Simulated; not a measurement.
# One crystal, many levels of theory: NaNbO3 (Lueshite), part 2 of 2

What gap does each level of theory give for NaNbO3 (Lueshite), and in what time?

Density functionals, hybrids and G0W0, plane waves, PAW. Known limits of the many-body steps: finite bands, screening cutoff and k mesh; no spin-orbit coupling in G0W0.

So far. Step 5 (PBE0 on the 4×4×4 mesh): Over mesh and listed points the gap is 4.906 eV, direct, at k = Γ. PBE0 against HSE06: 4.906 − 4.150 = +0.756 eV, with the same mesh, files and cutoff, and both edges at the same k points. Step 6 (G0W0@LDA, 4×4×4 mesh, 654 empty bands, screening to 180 …): Over all 13 irreducible mesh points the G0W0 gap is 4.293 eV, direct, at k = Γ. The LDA gap of this run on the mesh is 2.723 eV.

In doubt: masses and optical values from hybrid runs of this build are listed as unsure (steps 7, 8), which bears on the screening that GW takes from such a start.

### 7. G0W0@HSE06, 4×4×4 mesh, 654 empty bands, screening to 180 eV

This step: G0W0 on HSE06, plane waves, PAW.

Input file input.yaml:

```yaml
crystal:
  lattice:
    - [2.7428292764, 1.5835732211, 4.576709489]
    - [-2.7428292764, 1.5835732211, 4.576709489]
    - [0.0, -3.1671464421, 4.576709489]
  atoms:
    - { symbol: Na, position: [0.0019519153, 0.0019519153, 0.0019519153] }
    - { symbol: Na, position: [0.5019519153, 0.5019519153, 0.5019519153] }
    - { symbol: Nb, position: [0.7394924672, 0.7394924672, 0.7394924672] }
    - { symbol: Nb, position: [0.2394924672, 0.2394924672, 0.2394924672] }
    - { symbol: O, position: [0.9705623908, 0.4124732411, 0.5405199856] }
    - { symbol: O, position: [0.4124732411, 0.5405199856, 0.9705623908] }
    - { symbol: O, position: [0.5405199856, 0.9705623908, 0.4124732411] }
    - { symbol: O, position: [0.9124732411, 0.4705623908, 0.0405199856] }
    - { symbol: O, position: [0.0405199856, 0.9124732411, 0.4705623908] }
    - { symbol: O, position: [0.4705623908, 0.0405199856, 0.9124732411] }
kpoints:
  mp_grid: { grid: [4, 4, 4] }
hamiltonian:
  xc: hse06
scf:
  occupations: { method: fixed }
gw:
  n_empty_bands: 654
  ecut_chi: 180.0
  qp_bands: [v3, c3]
  qp_kpoints: band_edges
  screening: { model: contour_deformation }
```

Command:

```console
$ dft run input.yaml --threads 3 --pin off --max-ram 92160MiB --backend cuda --events-out ev --progress --plain --runs-dir out --devices 1 --max-vram 13GiB  # rebuilt from the run's record
```

Numbers of over 12 decimals in the logs are rounded to 6 here.

What it wrote:

```text
GPUs: using 1 of 1 available (devices: 1).
[...]
GPU FFT provider: cuFFT
GPU libraries: cuBLAS 13.8.2, cuFFT 12.4.0, cuSOLVER 12.3.4
Crystal: 10 atoms, lattice volume = 119.273 Å³
Basis set: ecut = 420 eV, 2331 PW (Γ)
Bands: 50, of which v1, the nominal top of the filled ones, is band 40 counted from 1 (39 counted from 0)
Symmetry: 6 space group operations
[...]
k-points: 13 of 64 (time reversal used)
[...]
1    38      6.0235   -25.7892     4.0317   -21.7415  0.7619     6.0075     6.0075  root
     1    39      6.1290   -25.7545     4.0210   -21.7201  0.7617     6.1156     6.1156  root
[...]
11    40      5.8430   -25.5168     4.0406   -21.4437  0.7604     5.8106     5.8106  root
    11    41     11.4337   -13.8053    -4.7614   -19.1537  0.7957    12.0243    12.0207  root
    11    42     11.4337   -13.8053    -4.7614   -19.1537  0.7957    12.0243    12.0207  root
    11    43     12.4702   -14.3989    -5.0078   -20.0192  0.7814    13.0874    13.0827  root
[key lines of the parts left out:]
Free energy (F): -15495.495956 eV
Fermi energy:    6.284220 eV
```

The job ended after 2.9 min (1 × NVIDIA H100 80GB HBM3 (shared by 6 runs) with 3 threads of AMD EPYC 7R13 (Zen 3), shared host; peak memory 2.8 GiB; 3.8 min of CPU time).

Numbers from this step:

- bands summed: 694
- RPA ε∞ on this mesh (eigenvalues): 3.793, 3.994, 3.994
- plane waves in the screening matrix: 647
- G0W0 gap over the corrected points: 4.706 eV
- k of the valence top: 0, 0, 0
- k of the conduction bottom: 0, 0, 0
- starting gap on the mesh: 4.150 eV
- Z at the valence top: 0.7624
- Z at the conduction bottom: 0.8080
- least direct G0W0 gap over the corrected points: 4.706 eV

Over 12 of 13 irreducible mesh points the G0W0 gap is 4.706 eV, direct, at k = Γ. The HSE06 gap of this run on the mesh is 4.150 eV. The two states that bound the G0W0 gap lie that far apart at the start, so the correction of the gap is 4.706 − 4.150 = +0.556 eV. G0W0@HSE06 against G0W0@LDA with 694 bands: 4.706 − 4.293 = +0.413 eV, with the same mesh, files and cutoffs, and both edges at the same k points.

### 8. G0W0@PBE0, 4×4×4 mesh, 654 empty bands, screening to 180 eV

This step: G0W0 on PBE0, plane waves, PAW.

input.yaml: that of step 7 with these lines changed.

```diff
@@ -19,3 +19,3 @@
 hamiltonian:
-  xc: hse06
+  xc: pbe0
 scf:
```

What it wrote:

```text
GPUs: using 1 of 1 available (devices: 1).
[...]
GPU FFT provider: cuFFT
GPU libraries: cuBLAS 13.8.2, cuFFT 12.4.0, cuSOLVER 12.3.4
Crystal: 10 atoms, lattice volume = 119.273 Å³
Basis set: ecut = 420 eV, 2331 PW (Γ)
Bands: 50, of which v1, the nominal top of the filled ones, is band 40 counted from 1 (39 counted from 0)
Symmetry: 6 space group operations
[...]
k-points: 13 of 64 (time reversal used)
[...]
1    38      5.6259   -25.7977     3.8826   -22.1515  0.7759     5.8617     5.8623  root
     1    39      5.7323   -25.7591     3.8719   -22.1264  0.7757     5.9708     5.9714  root
[...]
11    40      5.4442   -25.5227     3.8885   -21.8525  0.7747     5.6620     5.6625  root
    11    41     11.8070   -13.7758    -4.6387   -18.7407  0.8083    12.1341    12.1332  root
    11    42     11.8070   -13.7758    -4.6387   -18.7407  0.8083    12.1341    12.1332  root
    11    43     12.8569   -14.3790    -4.8627   -19.5983  0.7955    13.2148    13.2136  root
[key lines of the parts left out:]
Free energy (F): -15495.647365 eV
Fermi energy:    5.886399 eV
```

The job ended after 2.4 min (1 × NVIDIA H100 80GB HBM3 (shared by 6 runs) with 3 threads; peak memory 2.8 GiB; 3.4 min of CPU time).

Numbers from this step:

```yaml
bands_summed: 694
rpa_eps_infinity_on_this_mesh_eigenvalues: 3.559, 3.742, 3.742
plane_waves_in_the_screening_matrix: 647
g0w0_gap_over_the_corrected_points: 4.947 eV
k_of_the_valence_top: 0, 0, 0
k_of_the_conduction_bottom: 0, 0, 0
starting_gap_on_the_mesh: 4.906 eV
z_at_the_valence_top: 0.7762
z_at_the_conduction_bottom: 0.8195
least_direct_g0w0_gap_over_the_corrected_points: 4.947 eV
```

Over 12 of 13 irreducible mesh points the G0W0 gap is 4.947 eV, direct, at k = Γ. The PBE0 gap of this run on the mesh is 4.906 eV. The two states that bound the G0W0 gap lie that far apart at the start, so the correction of the gap is 4.947 − 4.906 = +0.041 eV. G0W0@PBE0 against G0W0@HSE06 with 694 bands: 4.947 − 4.706 = +0.241 eV, with the same mesh, files and cutoffs, and both edges at the same k points.

### 9. The ladder

Each gap is the least one over the points named; times are wall times on shared hosts, not benchmarks. A G0W0 time includes the run's own self-consistent start. Runs with listed points see these and the mesh alone, so an edge that moves elsewhere is missed. Rows marked * are further runs, not shown as steps, whose inputs differ from the G0W0 step on the same start in the columns given; solver thresholds can differ too.

```
     level   mesh       files, cutoff  bands summed, screening                            points  gap (eV)            valence top  conduction bottom  least direct gap (eV)     time
       LDA  6×6×6  soft_2 PAW, 420 eV                        -                     mesh and path     2.723  (0.500, 0.000, 0.500)                  Γ                  2.724    8.6 s
   LDA+SOC  6×6×6  soft_2 PAW, 420 eV                        -            mesh and listed points     2.695                      Γ                  Γ                  2.695     12 s
     HSE06  4×4×4  soft_2 PAW, 420 eV                        -            mesh and listed points     4.150                      Γ                  Γ                  4.150     24 s
      PBE0  4×4×4  soft_2 PAW, 420 eV                        -            mesh and listed points     4.906                      Γ                  Γ                  4.906     34 s
 G0W0@LDA*  4×4×4  soft_2 PAW, 420 eV               147, 54 eV    all 13 irreducible mesh points     4.368                      Γ                  Γ                  4.368     19 s
 G0W0@LDA*  4×4×4  soft_2 PAW, 420 eV              343, 108 eV    all 13 irreducible mesh points     4.241                      Γ                  Γ                  4.241     31 s
  G0W0@LDA  4×4×4  soft_2 PAW, 420 eV              694, 180 eV    all 13 irreducible mesh points     4.293                      Γ                  Γ                  4.293     63 s
 G0W0@LDA*  2×2×2  soft_2 PAW, 420 eV              343, 108 eV     all 4 irreducible mesh points     4.202                      Γ                  Γ                  4.202    9.4 s
G0W0@HSE06  4×4×4  soft_2 PAW, 420 eV              694, 180 eV  12 of 13 irreducible mesh points     4.706                      Γ                  Γ                  4.706  2.9 min
 G0W0@PBE0  4×4×4  soft_2 PAW, 420 eV              694, 180 eV  12 of 13 irreducible mesh points     4.947                      Γ                  Γ                  4.947  2.4 min
```

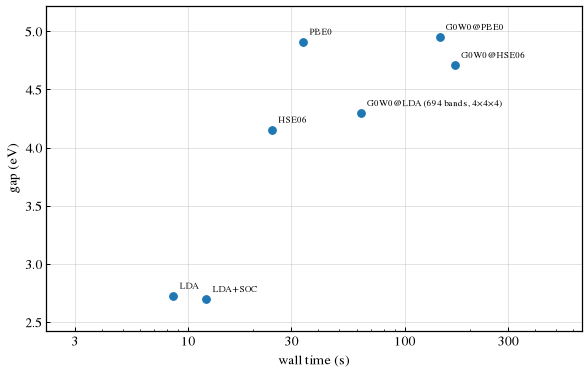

Gap against wall time for the runs shown as steps.

### 10. Outcome

| Quantity | Value |
| --- | --- |
| LDA, over mesh and path | 2.723 eV |
| LDA+SOC, over mesh and listed points | 2.695 eV |
| HSE06, over mesh and listed points | 4.150 eV |
| PBE0, over mesh and listed points | 4.906 eV |
| G0W0@LDA (694 bands, 4×4×4), over all 13 irreducible mesh points | 4.293 eV |
| G0W0@HSE06, over 12 of 13 irreducible mesh points | 4.706 eV |
| G0W0@PBE0, over 12 of 13 irreducible mesh points | 4.947 eV |
| known limits | finite bands, screening cutoff and k mesh; no spin-orbit coupling in G0W0 |

**Reading.** The rows run from 2.695 eV (LDA+SOC) to 4.947 eV (G0W0@PBE0). They differ in mesh, bands and screening cutoff of G0W0 and the points over which the gap was sought as well as in level, so only pairs that share these are like for like. PBE0 against HSE06: 4.906 − 4.150 = +0.756 eV, with the same mesh, files and cutoff, and both edges at the same k points. G0W0@HSE06 against G0W0@LDA with 694 bands: 4.706 − 4.293 = +0.413 eV, with the same mesh, files and cutoffs, and both edges at the same k points. G0W0@PBE0 against G0W0@HSE06 with 694 bands: 4.947 − 4.706 = +0.241 eV, with the same mesh, files and cutoffs, and both edges at the same k points. G0W0@LDA (694 bands, 4×4×4) moves the gap of its own start on the mesh by 4.293 − 2.723 = +1.570 eV, between the same two levels. Both edges that LDA shows over mesh and path lie at k points where levels were corrected. G0W0 has the valence top at another k point than that. Levels at other points were not corrected, so a lower G0W0 gap elsewhere in the zone is not ruled out. G0W0@HSE06 moves the gap of its own start on the mesh by 4.706 − 4.150 = +0.556 eV, between the same two levels. Both edges that HSE06 shows over mesh and listed points lie at k points where levels were corrected. Levels at other points were not corrected, so a lower G0W0 gap elsewhere in the zone is not ruled out. G0W0@PBE0 moves the gap of its own start on the mesh by 4.947 − 4.906 = +0.041 eV, between the same two levels. Both edges that PBE0 shows over mesh and listed points lie at k points where levels were corrected. Levels at other points were not corrected, so a lower G0W0 gap elsewhere in the zone is not ruled out. What spin-orbit coupling does to the G0W0 levels was not computed, so no sum with the G0W0 gap is formed. For G0W0@LDA: from 147 bands and 54 eV to 694 bands and 180 eV the gap moves by 4.293 − 4.368 = −0.075 eV (rung by rung 4.368, 4.241, 4.293 eV); bands and screening cutoff rise together, so their parts are not told apart. The gap turns back along the series (4.368, 4.241, 4.293 eV), so no line is drawn and the limit is not known. The other G0W0 rows are shown at one basis each (694 bands), so their distance from the limit is not known here. With the 2×2×2 mesh in place of the 4×4×4 mesh and all else as in the G0W0@LDA row with 343 bands, the gap differs by 4.202 − 4.241 = −0.039 eV, and that of the start by 2.691 − 2.723 = −0.032 eV. The G0W0 runs are scalar-relativistic. G0W0@LDA runs of this series with other atomic data on the same mesh, not shown as steps, give 4.326 eV (hard PAW, 930 eV, 1009 bands, screening to 234 eV); where bands and cutoffs differ too, the part of the files is not isolated.

[Paths, hosts, dates, memory and timing lines, banners, echoed tables and standing remarks are left out of the program output.]

[Logs are printed without paths, hosts, clocks, repeated set-up lines and the standing remarks that a program may print on its own settings, such as how far it seeks lower states.]

[Runs of the session that timed out or met a known fault of the program may be left out.]

[Cells called generated may have been cut or substituted from an entry of the Crystallography Open Database or the Materials Project.]

[Hosts, paths, dates, database ids (printed as entryN), source tags and the programs' standing remarks are cut or masked in the printed files.]

[Where an RPA ε∞ is given, it is that of the G0W0 mesh and is not shown converged in it. Names of k-points follow the symmetry that the program found, which can be lower than the space group named. Band edges on a path are those of the sampled points; other points can move an edge, and change direct to indirect where valleys lie close.]

[Hybrid gaps are those of their k-mesh and are not shown converged in it.]
